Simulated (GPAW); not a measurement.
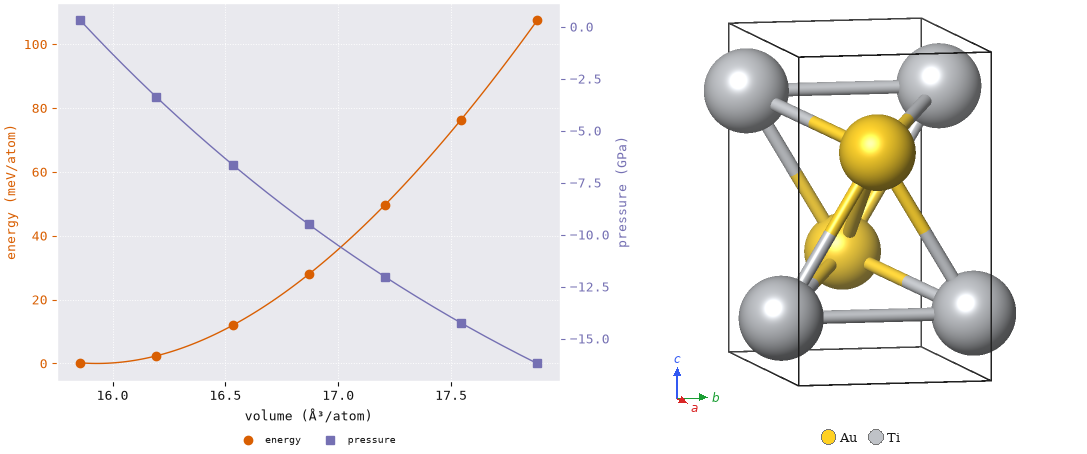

The plot gives the computed energy and pressure against volume for TiAu, space group Pmma (No. 51). The conventional cell is drawn beside the plot.

Structure:
```xyz
4
Lattice="4.6151 0.0000 0.0000 0.0000 2.9552 0.0000 0.0000 0.0000 4.9475" Properties=species:S:1:pos:R:3 pbc="T T T"
Au    3.4613    1.4776    3.3440
Au    1.1538    1.4776    1.6035
Ti    3.4613    0.0000    0.8896
Ti    1.1538    0.0000    4.0579
```

Computed with GPAW 26.7.0: PAW DFT in plane waves, on a grid or in atomic orbitals, no spin polarisation; energies at scaled volumes of the given cell, shape and fractions fixed, counted from the fit's minimum, third-order Birch-Murnaghan fit. Level: LDA.

k mesh 4×6×4; occupations Fermi–Dirac; smearing width 0.05 eV; potentials GPAW PAW data sets (gpaw data 1.2.1); wave cutoff 600 eV; program settings basis pw.

What equilibrium volume and bulk modulus follow from the curve?

A third-order Birch–Murnaghan fit gives V0 = 15.93 Å³/atom, B0 = 182 GPa and B′ = 5.0.

Read off the course of the pressure.

It falls from 0.31 GPa at volume 15.86 Å³/atom to −16.19 GPa at 17.88 Å³/atom, and changes sign near 15.89 Å³/atom.

Note: coarse k mesh; spin-orbit coupling left out, heavy elements; shape and atomic fractions are frozen while scaling, which makes layered, chain and framework solids too stiff.

The LDA equation of state behind this (4 atoms in its input) needed 5.4 min of wall time on one thread of Intel Xeon 6975P-C (Granite Rapids). The host was shared with other jobs, which can slow a run.
